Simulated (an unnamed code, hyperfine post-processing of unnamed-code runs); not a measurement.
## CrCl3: paramagnetic NMR shifts

How far does Cr shift the 35Cl resonances of CrCl3 at 340 K?

Method: DFT, PBEsol+U, plane-wave PAW, default files (PAW set soft_2), collinear spin, scalar-relativistic, in the unnamed code.

### Step 1. Starting point

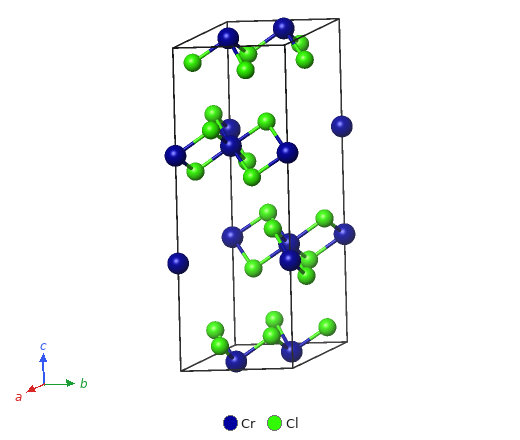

The starting structure, seen slightly off an axis (chromium blue, chlorine green). This picture shows the conventional cell, with its axes. Bonds to atoms that aren't drawn are left out. Some periodic images of atoms are drawn too.

The cell is a computed entry of the Materials Project. The atoms were relaxed beforehand at this level of theory at fixed cell, with all moments parallel.

### Step 2. All moments parallel

The hyperfine field is read from the state with all Cr moments parallel, which stands for the saturated paramagnet. A Hubbard U holds the open shell closer to the ion than the plain functional does, which changes how much spin reaches the ligands.

The input, input.yaml:

```yaml
crystal:
  lattice:
    - [2.9980550308, 1.7309278791, 5.9617363935]
    - [-2.9980550308, 1.7309278791, 5.9617363935]
    - [0.0, -3.4618557582, 5.9617363935]
  atoms:
    - { symbol: Cr, position: [0.333443983, 0.333443983, 0.333443983], spin: 3.0 }
    - { symbol: Cr, position: [0.666556017, 0.666556017, 0.666556017], spin: 3.0 }
    - { symbol: Cl, position: [0.9259388356, 0.2805513654, 0.5704486906] }
    - { symbol: Cl, position: [0.4295513094, 0.0740611644, 0.7194486346] }
    - { symbol: Cl, position: [0.0740611644, 0.7194486346, 0.4295513094] }
    - { symbol: Cl, position: [0.2805513654, 0.5704486906, 0.9259388356] }
    - { symbol: Cl, position: [0.7194486346, 0.4295513094, 0.0740611644] }
    - { symbol: Cl, position: [0.5704486906, 0.9259388356, 0.2805513654] }
magnetization:
  spin_polarized: true
kpoints:
  mp_grid: { grid: [5, 5, 5] }
scf:
  lower_state_search: "off"
  occupations: { method: fermi_dirac, width: 0.02 }
hamiltonian:
  xc: pbesol
  hubbard: [{ species: Cr, l: d, u_eff: 3.7 }]
output:
  efg:
    contact_densities: true
    quadrupole_moments_barn: { Cr: -0.15, Cl: -0.08112 }
  forces: false
  write_density: true
  write_potential: true
  elf: true
  volumetric_format: npy
```

Run with:

```
> dft run input.yaml --threads 4 --pin off --max-ram 8192MiB --backend cpu --events-out ev --progress --plain --runs-dir out
```

Numbers of over 12 decimals in the logs are rounded to 6 here.

The program printed:

```text
[a pick of lines, long numbers rounded; other set-up, energy and force rows are left out]
Functional definition: PBEsol
Crystal: 8 atoms, lattice volume = 185.628 Å³
Basis set: ecut = 420 eV, 3601 PW (Γ)
Symmetry: 6 space group operations
Magnetic group: BNS 148.17 (UNI 1247), of the structure as read, at distance tolerance 5.7e-5 Å
k-points: 23 of 125
Functional: x = pbesol(κ = 0.804, μ = 0.123457), c = pbesol(β = 0.046)
SCF iter   1: F=—  HF=-13070.750632 eV  |F-HF|=—  |Δ(HF+E_count)|=         —  Δρ=8.55e-2 (↑8.55e-2 ↓2.61e-2)  dr2=3.85e1  dr2_m=2.20e0  M=6.000 μB ∫|m|=7.883 μB  β_m=0.30  ethr=3.10e-3  ⟨swp⟩=9.9  Hψ=9470  notcnv=0
preconditioner: auto → Resta (q_TF=auto, 2.319 Å⁻¹)  ε∞=5.8  [insulator: Δε(μ)=0.768 eV  Ē_g=9.181 eV  σ=0.020 eV  W_gap=1.00  n_scr=34 (ndim 8)  ℏωp=20.0 eV  f_vac=0.072  D(μ)=0.00/eV (n_scr^D=0)  ε∞_Penn≈5.8]
SCF iter   2: F=—  HF=-13066.950518 eV  |F-HF|=—  |Δ(HF+E_count)|=    3.80e0  Δρ=2.88e-2 (↑2.14e-2 ↓2.88e-2)  dr2=2.66e0  dr2_m=4.20e-1  M=6.000 μB ∫|m|=7.407 μB  β_m=0.30  ethr=3.10e-3  ⟨swp⟩=3.2  Hψ=4868  notcnv=0  defer=123
SCF iter   3: F=—  HF=-13067.187466 eV  |F-HF|=—  |Δ(HF+E_count)|=   2.37e-1  Δρ=1.82e-2 (↑1.58e-2 ↓1.82e-2)  dr2=1.02e0  dr2_m=3.11e-1  M=6.000 μB ∫|m|=7.512 μB  β_m=0.52  ethr=3.10e-3  ⟨swp⟩=2.7  Hψ=3701  notcnv=0  defer=163
SCF iter   4: F=—  HF=-13067.793727 eV  |F-HF|=—  |Δ(HF+E_count)|=   6.06e-1  Δρ=1.02e-2 (↑1.02e-2 ↓7.43e-3)  dr2=5.23e-1  dr2_m=1.59e-2  M=6.000 μB ∫|m|=7.314 μB  β_m=0.50  ethr=1.46e-3  ⟨swp⟩=2.0  Hψ=3296  notcnv=0  defer=184
SCF iter   5: F=—  HF=-13067.822166 eV  |F-HF|=—  |Δ(HF+E_count)|=   2.84e-2  Δρ=3.14e-3 (↑3.14e-3 ↓1.37e-3)  dr2=3.48e-2  dr2_m=4.09e-3  M=6.000 μB ∫|m|=7.312 μB  β_m=0.71  ethr=7.47e-4  ⟨swp⟩=2.6  Hψ=3635  notcnv=0  defer=184
SCF iter   6: F=—  HF=-13067.828929 eV  |F-HF|=—  |Δ(HF+E_count)|=   6.76e-3  Δρ=7.94e-4 (↑7.27e-4 ↓7.94e-4)  dr2=3.01e-3  dr2_m=7.13e-4  M=6.000 μB ∫|m|=7.237 μB  β_m=0.85  ethr=4.97e-5  ⟨swp⟩=2.6  Hψ=3490  notcnv=0  defer=184
SCF iter   7: F=—  HF=-13067.832450 eV  |F-HF|=—  |Δ(HF+E_count)|=   3.52e-3  Δρ=3.49e-4 (↑3.49e-4 ↓2.40e-4)  dr2=2.49e-4  dr2_m=1.25e-4  M=6.000 μB ∫|m|=7.183 μB  β_m=0.93  ethr=4.31e-6  ⟨swp⟩=2.0  Hψ=3256  notcnv=0  defer=184
SCF iter   8: F=—  HF=-13067.832971 eV  |F-HF|=—  |Δ(HF+E_count)|=   5.21e-4  Δρ=1.85e-4 (↑1.85e-4 ↓6.96e-5)  dr2=1.38e-4  dr2_m=6.12e-6  M=6.000 μB ∫|m|=7.162 μB  β_m=0.96  ethr=3.56e-7  ⟨swp⟩=2.0  Hψ=3165  notcnv=0  defer=184
SCF iter   9: F=—  HF=-13067.832974 eV  |F-HF|=—  |Δ(HF+E_count)|=   3.19e-6  Δρ=2.25e-5 (↑2.25e-5 ↓1.72e-5)  dr2=3.98e-6  dr2_m=2.67e-8  M=6.000 μB ∫|m|=7.163 μB  β_m=0.98  ethr=1.97e-7  ⟨swp⟩=2.3  Hψ=3069  notcnv=0  defer=184
SCF iter  10: F=—  HF=-13067.833003 eV  |F-HF|=—  |Δ(HF+E_count)|=   2.85e-5  Δρ=8.29e-6 (↑8.29e-6 ↓3.25e-6)  dr2=3.07e-7  dr2_m=2.75e-8  M=6.000 μB ∫|m|=7.162 μB  β_m=0.99  ethr=5.68e-9  ⟨swp⟩=2.0  Hψ=2888  notcnv=0  defer=184
iter 11 met the thresholds in force, and the SCF goes on: an eigenvalue changes by 0.24 meV, over its tolerance of 0.07 meV (output.eigenvalues, Limitations)
SCF iter  11: F=-13067.833003 eV  HF=-13067.833003 eV  |F-HF|=3.51e-9  |Δ(HF+E_count)|=   4.25e-7  Δρ=1.61e-6 (↑1.11e-6 ↓1.61e-6)  dr2=1.71e-8  dr2_m=3.83e-10  M=6.000 μB ∫|m|=7.162 μB  β_m=1.00  ethr=1.43e-10  ⟨swp⟩=12.9  Hψ=7888  notcnv=0
SCF iter  12: F=-13067.833003 eV  HF=-13067.833003 eV  |F-HF|=1.31e-9  |Δ(HF+E_count)|=   1.31e-8  Δρ=4.52e-7 (↑4.52e-7 ↓3.29e-7)  dr2=8.66e-10  dr2_m=1.44e-10  M=6.000 μB ∫|m|=7.162 μB  ethr=2.44e-11  ⟨swp⟩=1.0  Hψ=5196  notcnv=0
SCF 1 converged in 12 iterations: F = -13067.833003 eV  dr2 = 8.66e-10
SCF converged after 12 iterations
an eigenvalue changed by more than its tolerance at an iteration that met the thresholds in force, so the SCF went on 1 time: the last check found none over its tolerance
Magnetization: 6.0000 μB (38.0000 up, 32.0000 down)
Absolute magnetization: 7.1587 μB (∫|ρ↑−ρ↓|, with the PAW one-centre terms)
Per-site moments (μB) at R_I (Å): [(2.830589, 0.969151), (2.830589, 0.969151), (-0.069526, 0.969151), (-0.069526, 0.969151), (-0.069526, 0.969151), (-0.069526, 0.969151), (-0.069526, 0.969151), (-0.069526, 0.969151)]
Free energy (F): -13067.833003 eV
Fermi energy:    4.081623 eV
--- PAW observables at the nuclei: V_zz in 10²¹ V/m², potentials from the cell's mean, atoms counted from 1 ---
  atom   1  Cr V_zz =    +0.345604   η = 0.0000   by run symmetry: allowed   C_q = -1.2535 MHz
            electrostatic potential = -2851.386289 V   contact ρ = 76137.363378 e/Å³   contact ρ_s (e/Å³): all electrons -1.891386, valence +4.002533
  atom   2  Cr V_zz =    +0.345604   η = 0.0000   by run symmetry: allowed   C_q = -1.2535 MHz
            electrostatic potential = -2851.386289 V   contact ρ = 76137.363378 e/Å³   contact ρ_s (e/Å³): all electrons -1.891386, valence +4.002533
  atom   3  Cl V_zz =   -14.442894   η = 0.3547   by run symmetry: allowed   C_q = +28.3293 MHz
            electrostatic potential = -1773.375731 V   contact ρ = 24018.816904 e/Å³   contact ρ_s (e/Å³): all electrons -0.089102, valence -0.126412
  atom   4  Cl V_zz =   -14.442894   η = 0.3547   by run symmetry: allowed   C_q = +28.3293 MHz
            electrostatic potential = -1773.375731 V   contact ρ = 24018.816904 e/Å³   contact ρ_s (e/Å³): all electrons -0.089102, valence -0.126412
  atom   5  Cl V_zz =   -14.442894   η = 0.3547   by run symmetry: allowed   C_q = +28.3293 MHz
            electrostatic potential = -1773.375731 V   contact ρ = 24018.816904 e/Å³   contact ρ_s (e/Å³): all electrons -0.089102, valence -0.126412
  atom   6  Cl V_zz =   -14.442894   η = 0.3547   by run symmetry: allowed   C_q = +28.3293 MHz
            electrostatic potential = -1773.375731 V   contact ρ = 24018.816904 e/Å³   contact ρ_s (e/Å³): all electrons -0.089102, valence -0.126412
  atom   7  Cl V_zz =   -14.442894   η = 0.3547   by run symmetry: allowed   C_q = +28.3293 MHz
            electrostatic potential = -1773.375731 V   contact ρ = 24018.816904 e/Å³   contact ρ_s (e/Å³): all electrons -0.089102, valence -0.126412
  atom   8  Cl V_zz =   -14.442894   η = 0.3547   by run symmetry: allowed   C_q = +28.3293 MHz
            electrostatic potential = -1773.375731 V   contact ρ = 24018.816904 e/Å³   contact ρ_s (e/Å³): all electrons -0.089102, valence -0.126412
--- Band table (eV; the first three rows and the last of 46) ---
  k-point 0 ↑: bands = ["-69.1514", "-69.1497", "-40.6000", "-40.6000", "-40.5939", "-40.5898", "-40.5850", "-40.5850", "-11.6512", "-10.6365", "-10.5220", "-10.5220", "-10.4234", "-10.4234", "-1.7917", "-1.5582", "-1.1674", "-1.1674", "-1.0869", "-1.0869", "-0.0544", "-0.0544", "-0.0460", "0.3323", "0.6064", "0.6064", "0.9170", "1.3170", "1.3170", "1.5449", "1.8587", "1.8587", "2.0755", "2.4982", "2.5622", "2.5622", "2.7915", "2.7915", "5.3848", "5.3848", "5.5882", "5.5882", "9.4729", "10.7266", "11.5592", "12.4576"]
  k-point 1 ↑: bands = ["-69.1512", "-69.1499", "-40.6003", "-40.5989", "-40.5935", "-40.5901", "-40.5861", "-40.5846", "-11.5574", "-10.6314", "-10.6100", "-10.5423", "-10.4439", "-10.4299", "-1.7117", "-1.6235", "-1.2544", "-1.2092", "-0.9184", "-0.8397", "-0.1425", "-0.1186", "-0.0169", "0.4557", "0.6384", "0.7592", "0.8269", "0.9752", "1.3488", "1.6394", "1.7450", "1.8979", "2.1276", "2.4620", "2.5067", "2.5658", "2.6842", "2.8488", "5.3345", "5.3932", "5.4892", "5.5689", "10.0379", "11.1868", "11.3745", "11.8571"]
  k-point 2 ↑: bands = ["-69.1510", "-69.1502", "-40.6008", "-40.5965", "-40.5927", "-40.5909", "-40.5884", "-40.5840", "-11.3228", "-10.8882", "-10.5720", "-10.5439", "-10.4796", "-10.4676", "-1.8585", "-1.4019", "-1.2276", "-0.8750", "-0.7589", "-0.7035", "-0.3061", "-0.1593", "-0.0373", "0.1563", "0.5434", "0.6278", "0.8591", "1.2775", "1.3585", "1.4395", "1.6657", "2.0057", "2.2469", "2.2961", "2.4169", "2.5289", "2.7022", "2.9337", "5.3043", "5.4080", "5.4413", "5.4780", "10.7745", "11.0516", "11.2115", "11.9232"]
  k-point 22 ↓: bands = ["-66.0005", "-65.9989", "-37.5037", "-37.5019", "-37.4893", "-37.4862", "-37.4849", "-37.4841", "-11.4804", "-10.7880", "-10.6841", "-10.6055", "-10.4444", "-10.4380", "-1.1357", "-0.3895", "-0.2586", "-0.1619", "0.0361", "0.0506", "0.4069", "0.4647", "0.6205", "1.1614", "1.2398", "1.3506", "1.4709", "1.8880", "2.0493", "2.2073", "2.2344", "2.4104", "7.0237", "7.1162", "7.1937", "7.2342", "7.2513", "7.4402", "7.5196", "7.5813", "7.6294", "7.6505", "11.4631", "11.6378", "11.8928", "12.2720"]
Occupation matrices written to <dir>
```

The job ended after 10 s (4 threads of Arm Neoverse V1, shared host; peak memory 0.89 GiB; 39 s of CPU time).

The cell holds 6.00 μB on 2 Cr, so S = 1.50. The contact field is B = (2μ₀/3) μB ρ_s, 7.769 T for 1 e/Å³, and A_iso = γB/(2πS) sums over all ions. The valence part leaves out the polarisation of the shells that the files keep in the core (H has none; for Li and Na most or all inner electrons count as valence):

| site | atom | atoms in cell | links to Cr | field (T) | valence part (T) | A_iso (MHz) |
| --- | --- | --- | --- | --- | --- | --- |
| Cl | 3 | 6 | bonded to 2 Cr at 2.35 Å | -0.692 | -0.982 | -1.93 |

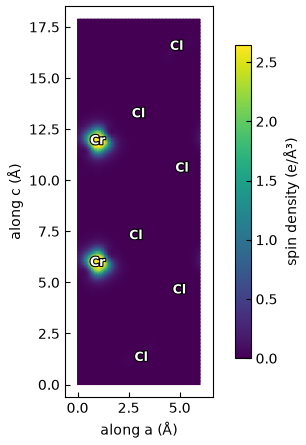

Spin density in the ac plane of the conventional cell at fractional y = 0.000, with atoms of Cr and Cl within 0.2 Å of it. The map starts off the cell's origin, so that atoms lie inside it.

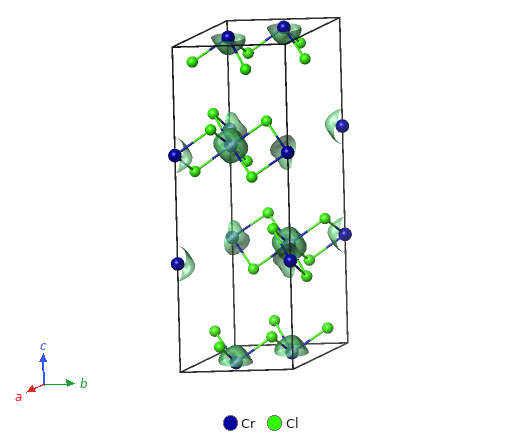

Surface of spin density = 0.23 e/Å³, which holds about 70 % of the integral of its size. Bonds to atoms that aren't drawn are left out.

### Step 3. Reversing single moments

Above the ordering point the moments are not free: their couplings set the Weiss constant, which scales every shift. Reversing one ion measures these couplings, and shows at once how much of each shift that ion sends.

input.yaml: that of step 2 with these lines changed.

```diff
@@ -6,4 +6,4 @@
   atoms:
-    - { symbol: Cr, position: [0.333443983, 0.333443983, 0.333443983], spin: 3.0 }
-    - { symbol: Cr, position: [0.666556017, 0.666556017, 0.666556017], spin: 3.0 }
+    - { symbol: Cr, position: [0.333443983, 0.333443983, 0.333443983], spin: -2.8 }
+    - { symbol: Cr, position: [0.666556017, 0.666556017, 0.666556017], spin: 2.8 }
     - { symbol: Cl, position: [0.9259388356, 0.2805513654, 0.5704486906] }
@@ -29,5 +29 @@
   forces: false
-  write_density: true
-  write_potential: true
-  elf: true
-  volumetric_format: npy
```

The program printed:

```text
[a pick of lines, long numbers rounded; other set-up, energy and force rows are left out]
[...]
atom   1  Cr V_zz =    +0.229228   η = 0.0000   by run symmetry: allowed   C_q = -0.8314 MHz
[...]
atom   2  Cr V_zz =    +0.229228   η = 0.0000   by run symmetry: allowed   C_q = -0.8314 MHz
[...]
atom   3  Cl V_zz =   -14.190968   η = 0.3924   by run symmetry: allowed   C_q = +27.8352 MHz
[...]
atom   4  Cl V_zz =   -14.190968   η = 0.3924   by run symmetry: allowed   C_q = +27.8352 MHz
[...]
atom   5  Cl V_zz =   -14.190968   η = 0.3924   by run symmetry: allowed   C_q = +27.8352 MHz
[...]
atom   6  Cl V_zz =   -14.190968   η = 0.3924   by run symmetry: allowed   C_q = +27.8352 MHz
[...]
atom   7  Cl V_zz =   -14.190968   η = 0.3924   by run symmetry: allowed   C_q = +27.8352 MHz
[...]
atom   8  Cl V_zz =   -14.190968   η = 0.3924   by run symmetry: allowed   C_q = +27.8352 MHz
[...]
Occupation matrices written to <dir>
```

It took 19 s on 4 threads; peak memory 0.79 GiB.

The parallel state has -13067.8330 eV at zero smearing. Each flip reverses one ion with all its periodic images. It gives an energy and, by half the change of the contact field, the share of that set of ions in each shift at 340 K (ppm; atoms of one site can get unlike shares):

| atom reversed | energy (eV) | change (meV) | Cl |
| --- | --- | --- | --- |
| Cr1 | -13067.7838 | 49.3 | -1160 / -1120 |

In mean-field theory Θ = ΔE (S + 1) / (6 S k_B): Θ = 159 K. Couplings between an ion and its own images are missing, but in this cell they lie beyond the nearest magnetic neighbours. Θ = 0 is used for the shifts.

### Step 4. Cost against result

Spin transfer to the ligands hangs on how far the functional delocalises the open shell, so other levels show how much the fields depend on it.

Contact fields (T) with all moments parallel; times on 4 threads of Arm Neoverse V1, shared host. B3LYP ran on a 3×3×3 mesh, against 5×5×5 for the first row. Each level takes the cutoff that its files ask for.

| level | moment (μB) | time | Cl |
| --- | --- | --- | --- |
| PBEsol +U Cr 3.7 eV | 6.00 | 10 s | -0.692 |
| r2SCAN +U Cr 2 eV | 6.00 | 27 s | -0.209 |
| PBEsol, all-electron datasets | 6.00 | 20 s | 0.315 |
| B3LYP | 6.00 | 42 s | 0.301 |

### Step 5. From fields to shifts

The shift is δ = B · g μB (S + 1) / (3 k_B (T − Θ)) with g = 2; at 340 K and Θ = 0 K one tesla gives 3293 ppm. The anisotropy is a sum over point dipoles on the Cr ions, scaled alike; on atoms bound to Cr, spin in their own p shell adds an anisotropy that this leaves out.

| site | nucleus | δ_iso (ppm) | with the calculated Θ | reduced anisotropy (ppm) | asymmetry |
| --- | --- | --- | --- | --- | --- |
| Cl | 35Cl | -2280 | -4280 | -1340 | 0.41 |

The reduced anisotropy is δ_zz − δ_iso, with zz the principal value farthest from δ_iso. The Weiss constant adds its own doubt: exchange couplings from semilocal functionals with a U can miss even their sign, and a Θ lower by 100 K would lower every shift by 23 %.

35Cl MAS at 11.7 T (48.9 MHz), 62.5 kHz, 340 K; contact and dipolar shift alone, no orbital or quadrupolar part; lines under 1.5 % of the strongest are left out. Lines of the NMR spectrum (strongest = 100):

| position (ppm) | label | intensity |
| --- | --- | --- |
| -4837.5 | Cl -2 | 1.7 |
| -3558.5 | Cl -1 | 7.2 |
| -2279.4 | Cl centre | 100 |
| -1000.4 | Cl +1 | 9.2 |

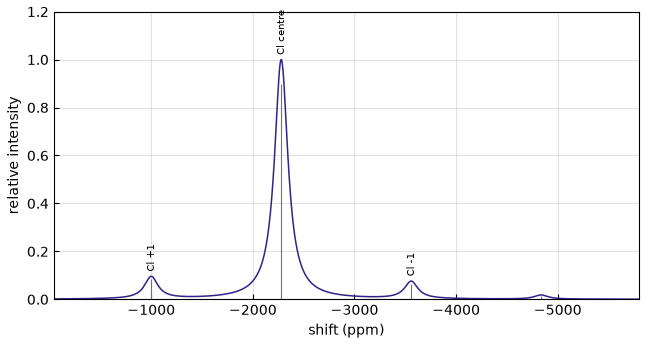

The NMR spectrum, broadened with Lorentzians of width 160 ppm; bars mark the lines.

### Step 6. A run that failed

One trial run was spoilt on purpose (a cutoff in the wrong unit).

input.yaml: that of step 3 with these lines changed.

```diff
@@ -6,4 +6,4 @@
   atoms:
-    - { symbol: Cr, position: [0.333443983, 0.333443983, 0.333443983], spin: -2.8 }
-    - { symbol: Cr, position: [0.666556017, 0.666556017, 0.666556017], spin: 2.8 }
+    - { symbol: Cr, position: [0.333443983, 0.333443983, 0.333443983], spin: 3.0 }
+    - { symbol: Cr, position: [0.666556017, 0.666556017, 0.666556017], spin: 3.0 }
     - { symbol: Cl, position: [0.9259388356, 0.2805513654, 0.5704486906] }
@@ -21,2 +21,3 @@
   occupations: { method: fermi_dirac, width: 0.02 }
+  max_iter: 100
 hamiltonian:
@@ -28,2 +29,4 @@
     quadrupole_moments_barn: { Cr: -0.15, Cl: -0.08112 }
-  forces: false
+  forces: true
+basis:
+  ecutwfc: "520 ev"
```

The program printed:

```text
Error: YAML parse error: error: line 32 column 12: unknown unit factor `ev` — a unit is read by its exact case: `eV` is a unit here, `ev` is not
  --> <input>:32:12
   |
30 |   forces: true
31 | basis:
32 |   ecutwfc: "520 ev"
   |            ^ unknown unit factor `ev` — a unit is read by its exact case: `eV` is a unit here, `ev` is not
33 | checkpoint: { write: ck, compress: false, write_wavefunctions: false, write_…
   |
```

Run time: 0.02 s. Hardware: 4 threads; peak memory 0.031 GiB.

The program refused it. It gives no fields.

### Step 7. Results

```
spin of Cr                                   : 1.50
Weiss constant, mean field (rough, not used) : 159 K
35Cl contact shift at 340 K, Θ = 0 K         : -2280 ppm
```

What this shows: At 340 K the Cr moments shift 35Cl on Cl by -2280 ppm, scaled with a pure Curie law. No measured Weiss constant is at hand, and the one from single flips is too rough to scale with, so the shifts are given for a pure Curie law; each 30 K of Θ would move them by about 9 %. The calculated Θ of 159 K would multiply them by 1.88. Over the levels shown that keep the moment, the field at Cl runs from -0.692 T (PBEsol +U Cr 3.7 eV) to 0.315 T (PBEsol, ae); among the sites in the table it changes sign at Cl. On Cl the levels differ even in sign, so neither size nor sign of that shift is settled. 1 further run of this session (trial settings, or flips that did not finish) is not shown. All this holds only well above the ordering temperature and the strongest exchange, neither of which is computed. The orbital (chemical) shift and the pseudocontact shift from g anisotropy are not included. For anions bound to the magnetic ion the point-dipole anisotropy lacks the spin in their own p orbitals, and their lines are broad and relax fast. On Cl total and valence fields differ by over a quarter of the total (by up to 0.42 times the total); that core part hangs on the functional and on the program's treatment of the cores, and where it exceeds the total neither size nor sign of the shift is settled. The dipole sum is for a spherical crystallite; bulk susceptibility, which broadens real lines, and quadrupolar couplings are left out.

[Logs are printed without paths, hosts, clocks, repeated set-up lines and the standing remarks that a program may print on its own settings, such as how far it seeks lower states.]

[Hosts, paths, dates, database ids (printed as entryN), source tags and the programs' standing remarks are cut or masked in the printed files.]
